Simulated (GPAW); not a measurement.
# MoSeS in GPAW: further runs

One slab, MoSeS, is run at these levels: PBE, PBEsol+D4; tasks: single point, relaxation of cell and atoms.

Everything below comes from runs of GPAW 26.7.0. Logs are shortened: lines on timing, memory, paths and dates and some standing lists are left out, and cuts for length are marked. The log counts tension as positive stress, the text compression.

## (1) The slab as given

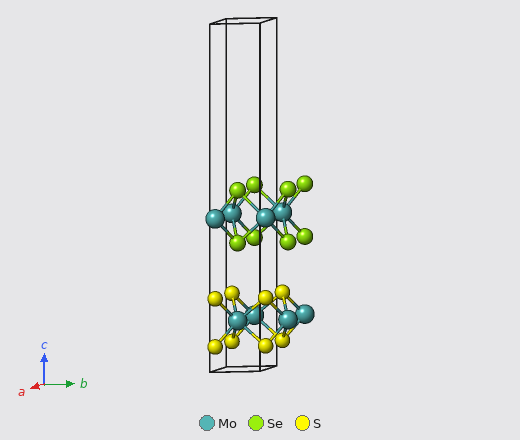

The structure, seen slightly off an axis (molybdenum teal, selenium green, sulfur yellow).

## (2) Single point, PBE

File run.py:

```python
from ase import Atoms
from ase.dft.bandgap import bandgap
from ase.io import write
from ase.units import GPa
from gpaw import GPAW, PW

atoms = Atoms(['Mo', 'Mo', 'Se', 'Se', 'S', 'S'],
              cell=[[3.2498074647, 0.0, 0.0],
                    [-1.6249037323, 2.8144158218, 0.0],
                    [0.0, 0.0, 22.1820353282]],
              scaled_positions=[[0.6666666667, 0.3333333333, 0.4502804],
                                [0.3333333333, 0.6666666667, 0.15159088],
                                [0.3333333333, 0.6666666667, 0.3745676],
                                [0.3333333333, 0.6666666667, 0.52593652],
                                [0.6666666667, 0.3333333333, 0.22068462],
                                [0.6666666667, 0.3333333333, 0.08254398]],
              pbc=True)

calc = GPAW(mode=PW(250),
            xc='PBE',
            kpts={'size': (6, 6, 1), 'gamma': True},
            occupations={'name': 'fermi-dirac', 'width': 0.05},
            nbands=46,
            convergence={'density': 1e-05, 'energy': 1e-05},
            maxiter=75,
            txt='gpaw.txt')
atoms.calc = calc
energy = atoms.get_potential_energy()
forces = atoms.get_forces()
stress = atoms.get_stress()
calc.write('gs.gpw')
write('result.traj', atoms)
print(f'Energy: {energy:.6f} eV')
print('Forces (eV/A):')
print(forces.round(4))
print('Stress (GPa):', (stress / GPa).round(3))
print('Fermi level:', round(calc.get_fermi_level(), 4), 'eV')
print(f'Gap: {bandgap(calc)[0]:.4f} eV, direct: {bandgap(calc, direct=True)[0]:.4f} eV')
```

Potentials or basis: GPAW PAW data sets (gpaw-data 1.2.1), pw.

Started as:

```sh
> OMP_NUM_THREADS=1 python run.py
```

gpaw.txt:

```text
__  _  _
 | _ |_)|_||  |
 |__||  | ||/\| - 26.7.0

Input parameters:
  mode=PW(ecut=250.0),
  convergence={'density': 1e-05, 'energy': 1e-05},
  kpts=MonkhorstPack(size=(6, 6, 1), gamma=True),
  maxiter=75,
  nbands=46,
  occupations=Occupations(name='fermi-dirac', width=0.05),
  xc=XC(name='PBE')

Diagonalizing LCAO Hamiltonian
Converting LCAO to pw mode

        Se

           Mo

        Se

           S
        Mo

           S

Atoms  # Å, Bohr magnetons
|   | symbol |         x |        y |         z |    initial magnetic moments |
|---|--------|-----------|----------|-----------|-----------------------------|
| 0 |     Mo |  1.624904 | 0.938139 |  9.988136 | ( 0.0000,  0.0000,  0.0000) |
| 1 |     Mo | -0.000000 | 1.876277 |  3.362594 | ( 0.0000,  0.0000,  0.0000) |
| 2 |     Se | -0.000000 | 1.876277 |  8.308672 | ( 0.0000,  0.0000,  0.0000) |
| 3 |     Se | -0.000000 | 1.876277 | 11.666342 | ( 0.0000,  0.0000,  0.0000) |
| 4 |      S |  1.624904 | 0.938139 |  4.895234 | ( 0.0000,  0.0000,  0.0000) |
| 5 |      S |  1.624904 | 0.938139 |  1.830993 | ( 0.0000,  0.0000,  0.0000) |

Unit cell  # Å
| periodic |         x |        y |         z |   lengths |     angles |
|----------|-----------|----------|-----------|-----------|------------|
|      yes |  3.249807 | 0.000000 |  0.000000 |  3.249807 |  90.000000 |
|      yes | -1.624904 | 2.814416 |  0.000000 |  3.249807 |  90.000000 |
|      yes |  0.000000 | 0.000000 | 22.182035 | 22.182035 | 120.000000 |

Number of symmetries: 6
Symmetry operations  # r_c * U_cc + t_c -> r_c
|   | kind |            matrix            |
|---|------|------------------------------|
| 0 |  σ   |  1, 1, 0,  0,-1, 0,  0, 0, 1 |
| 1 |  E   |  1, 0, 0,  0, 1, 0,  0, 0, 1 |
| 2 |  C3  |  0, 1, 0, -1,-1, 0,  0, 0, 1 |
| 3 |  σ   |  0,-1, 0, -1, 0, 0,  0, 0, 1 |
| 4 |  σ   | -1, 0, 0,  1, 1, 0,  0, 0, 1 |
| 5 |  C3  | -1,-1, 0,  1, 0, 0,  0, 0, 1 |

BZ-sampling:
  Number of BZ points: 36
  Number of IBZ points: 7

  Monkhorst-Pack size: [6, 6, 1]
  Monkhorst-Pack shift: [0.08333333333333333, 0.08333333333333333, 0.0]

K-points  # in reciprocal-cell coordinates
|   |                                coordinates |     weight |
|---|--------------------------------------------|------------|
| 0 | (  0.00000000,   0.00000000,   0.00000000) | 0.02777778 |
| 1 | (  0.16666667,   0.00000000,   0.00000000) | 0.16666667 |
| 2 | (  0.33333333,  -0.16666667,   0.00000000) | 0.16666667 |
| 3 | (  0.33333333,   0.00000000,   0.00000000) | 0.16666667 |
| 4 | (  0.33333333,   0.33333333,   0.00000000) | 0.05555556 |
| 5 | (  0.50000000,   0.33333333,   0.00000000) | 0.33333333 |
| 6 | (  0.50000000,   0.50000000,   0.00000000) | 0.08333333 |

Plane wave coefficients: 1848
Cutoff: 250.0 eV

Spin-components: 1 (collinear spins)
Bands:           46
Projectors:      32
Spin-degeneracy: 2
Datatype:        complex128

Parallelization:
  kpt:    1
  domain: 1
  band:   1

Density:
  Valence electrons: 52.0
  Components: 1
  Grid points: [12 12 81]
  Charge: 0.0  # |e|

Potential:
  Grid points: [12 12 81]

species:
  Mo:
    name:    Molybdenum
    Z:       42.0
    valence: 14
    core:    28
    charge:  0.0  # [|e|]
    compensation charges:
      type: gauss
      rc: 0.38  # [Å]
      lmax: 2
    cutoffs:
      filter: 2.16  # [Å]
      core: 1.42  # [Å]
    projectors
    | kind |    occ | energy [eV] | rcut [Å] |
    |------|--------|-------------|----------|
    |   4s |  2.000 |     -64.307 |    1.238 |
    |   5s |  1.000 |      -4.084 |    1.238 |
    |   4p |  6.000 |     -38.491 |    1.296 |
    |   5p |  0.000 |      -1.044 |    1.296 |
    |   4d |  5.000 |      -3.754 |    1.296 |
    |    d |        |      23.458 |    1.296 |

    Using partial waves for Mo as LCAO basis

  Se:
    name:    Selenium
    Z:       34.0
    valence: 6
    core:    28
    charge:  0.0  # [|e|]
    compensation charges:
      type: gauss
      rc: 0.27  # [Å]
      lmax: 2
    cutoffs:
      filter: 1.77  # [Å]
      core: 2.67  # [Å]
    projectors
    | kind |    occ | energy [eV] | rcut [Å] |
    |------|--------|-------------|----------|
    |   4s |  2.000 |     -17.277 |    0.847 |
    |   4p |  4.000 |      -6.512 |    1.005 |
    |    s |        |       9.935 |    0.847 |
    |    p |        |      20.699 |    1.005 |
    |    d |        |       0.000 |    0.847 |

    Using partial waves for Se as LCAO basis

  S:
    name:    Sulfur
    Z:       16.0
    valence: 6
    core:    10
    charge:  0.0  # [|e|]
    compensation charges:
      type: gauss
      rc: 0.24  # [Å]
      lmax: 2
    cutoffs:
      filter: 1.77  # [Å]
      core: 1.66  # [Å]
    projectors
    | kind |    occ | energy [eV] | rcut [Å] |
    |------|--------|-------------|----------|
    |   3s |  2.000 |     -17.254 |    0.974 |
    |   3p |  4.000 |      -7.008 |    0.979 |
    |    s |        |       9.957 |    0.974 |
    |    p |        |      20.203 |    0.979 |
    |    d |        |       0.000 |    0.900 |

    Using partial waves for S as LCAO basis

Reference energy: -374190.449319  # eV

eigensolver:
  PPCG
  Converge bands: occupied
  niter=2

density mixing:
  MSR1-Mixer
  Pratt-step length: 0.05
  Maximum mixing coefficient: 0.75
  Old densities: 10
  SVD Regularization: 0.005
  Good broyden scale: 1.0
  Trust region scale: 1.0
  Backstep threshold: 4.0
  History deletion threshold: 6.0
  Fourier metric: weight=20.0, sigma=0.015

occupation numbers:
  Fermi-Dirac:
    width: 0.0500  # eV

poisson solver:
  ecut: 2000.0  # eV

xc functional:
  name: PBE with 2 nearest neighbor stencil

convergence criteria:
- Maximum integral of absolute [dens]ity change: 1e-05 electrons / valence electron
- Maximum [total energy] change in last 3 cyles: 1e-05 eV / valence electron
- Maximum integral of absolute [eigenst]ate change: 4e-08 eV^2 / valence electron
maximum number of iterations: 75

SCF iterations
|iter     | |      energy | eigst |  dens |
|---------|-|-------------|-------|-------|
|iter:   1| |  -44.013826 | +0.14 |       |
|iter:   2| |  -43.139366 | -1.43 | -0.99 |
|iter:   3| |  -41.328805 | -1.27 | -1.06 |
|iter:   4| |  -41.259413 | -1.86 | -1.43 |
|iter:   5| |  -41.166630 | -2.52 | -1.64 |
|iter:   6| |  -41.269925 | -2.57 | -1.83 |
|iter:   7| |  -41.158433 | -2.74 | -1.82 |
|iter:   8| |  -41.153339 | -3.56 | -2.31 |
|iter:   9| |  -41.153344 | -4.78 | -3.03 |
|iter:  10| |  -41.153110c| -5.40 | -3.13 |
|iter:  11| |  -41.153114c| -6.46 | -3.62 |
|iter:  12| |  -41.153114c| -7.54c| -4.38 |
|iter:  13| |  -41.153114c| -7.96c| -4.88 |
|iter:  14| |  -41.153114c| -8.48c| -5.70c|

Converged in 14 steps
Energy contributions relative to reference atoms: (reference = -374190.449319)

Energy contributions:
  Kinetic:          15.854919
  Coulomb:         -26.808959
  Zero:              0.356574
  External:          0.000000
  Xc:              -30.555599
  Entropy:          -0.000096
  Spinorbit:         0.000000
  ----------------------------
  Free energy:     -41.153162
  Extrapolated:    -41.153114

dipole moment: (-1.090888, 0.629854, -0.566181)  # |e|*Ang

Fermi level: 2.568
Eigenvalues  # (at kpt = [0.000, 0.000, 0.000])
| band index |      eig [eV] | occ [0-2] |
|------------|---------------|-----------|
|          0 |       -59.512 |     2.000 |
|        ... |               |           |
|         18 |        -0.122 |     2.000 |
|         19 |         0.151 |     2.000 |
|         20 |         0.151 |     2.000 |
|         21 |         0.521 |     2.000 |
|         22 |         1.179 |     2.000 |
|         23 |         1.179 |     2.000 |
[... 8 lines left out ...]
|         32 |         5.469 |     0.000 |
|         33 |         5.469 |     0.000 |
|        ... |               |           |
|         45 |        12.983 |     0.000 |

Gap: 0.683 eV
Transition (v -> c):
  (s=0, k=4, n=25, [0.33, 0.33, 0.00]) -> (s=0, k=4, n=26, [0.33, 0.33, 0.00])
No difference between direct/indirect transitions

Forces  # eV/Ang
|        x |        y |        z |
|----------|----------|----------|
|  0.00000 |  0.00000 | -0.00475 |  # Mo   0
| -0.00000 | -0.00000 | -0.00774 |  # Mo   1
| -0.00000 |  0.00000 | -0.23186 |  # Se   2
|  0.00000 |  0.00000 |  0.28677 |  # Se   3
| -0.00000 |  0.00000 |  0.16038 |  # S    4
| -0.00000 |  0.00000 | -0.20692 |  # S    5

Stress tensor  # eV/Ang^3
|         x |         y |         z |
|-----------|-----------|-----------|
|  0.010719 | -0.000000 |  0.000000 |
| -0.000000 |  0.010719 | -0.000000 |
|  0.000000 | -0.000000 |  0.005338 |

# Writing to gs.gpw (mode='')
```

Wall time 14 s (1 thread of AMD EPYC 7B13 (Zen 3), shared host); peak memory 0.16 GiB.

These settings aren't checked as converged: the numbers below hold their error.

Results:

* Free energy: -41.1532 eV
* Largest force: 0.287 eV/Å
* Band gap on the k mesh: 0.68 eV, direct

Caveat: the k mesh is coarse; the cutoff is short for stress and forces, so pressures can be off by a GPa or more.

(Continued in part 2 of 2.)
